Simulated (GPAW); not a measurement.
# The Ti K absorption edge of TiAg

TiAg, tetragonal, space group P4/mmm (No. 123), with a = 2.902 Å and c = 4.077 Å. The absorbing Ti atom has eight Ag at 2.89 Å and four Ti at 2.90 Å as nearest neighbours. The Ti K edge was computed with PBE in GPAW, from dipole transitions into the empty bands. One of the 8 atoms of the repeated cell carries a core hole, and the excited electron sits in the lowest empty state. Each line is drawn as a Gaussian of 0.94 eV full width that widens to 3.5 eV at 25 eV.

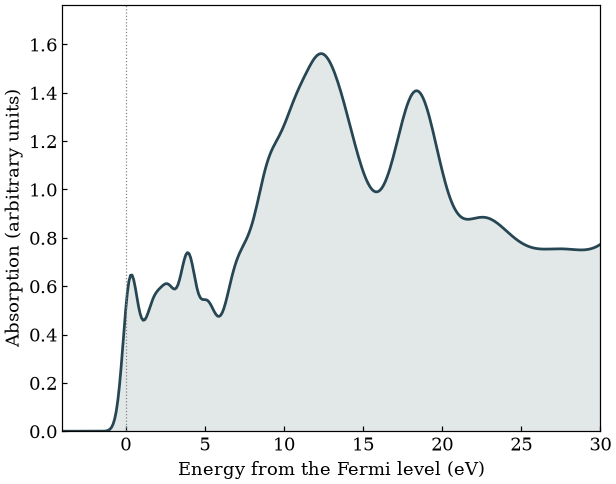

## Read from the plot

1. Where does the second highest maximum lie, and how high is it beside the highest?
2. Which states does this edge probe?
3. At what energy does the curve first reach half of its greatest height?

## Answers

1. At 18.4 eV, with 90 % of the height.
2. The dipole rule lets the 1s electron go into empty p states of the Ti atom alone.
3. At about 7.5 eV.

Quadrupole transitions into the 3d states, which add to the pre-edge, are left out. The holes repeat every 5.8 Å, close enough that they may still act on each other.

What the underlying runs cost (GPAW, PBE, TiAg, cutoff 430 eV), all on 2 MPI ranks of Arm Neoverse V1, shared host:

| run | atoms | k-mesh | spectrum's k-mesh | empty bands | core hole | wall time |
| --- | --- | --- | --- | --- | --- | --- |
| SCF | 2 | 9×9×6 | – | – | – | 12 s |
| core-level spectrum | 8 | 6×6×6 | 6×6×6 | 105 | XCH | 13 min |
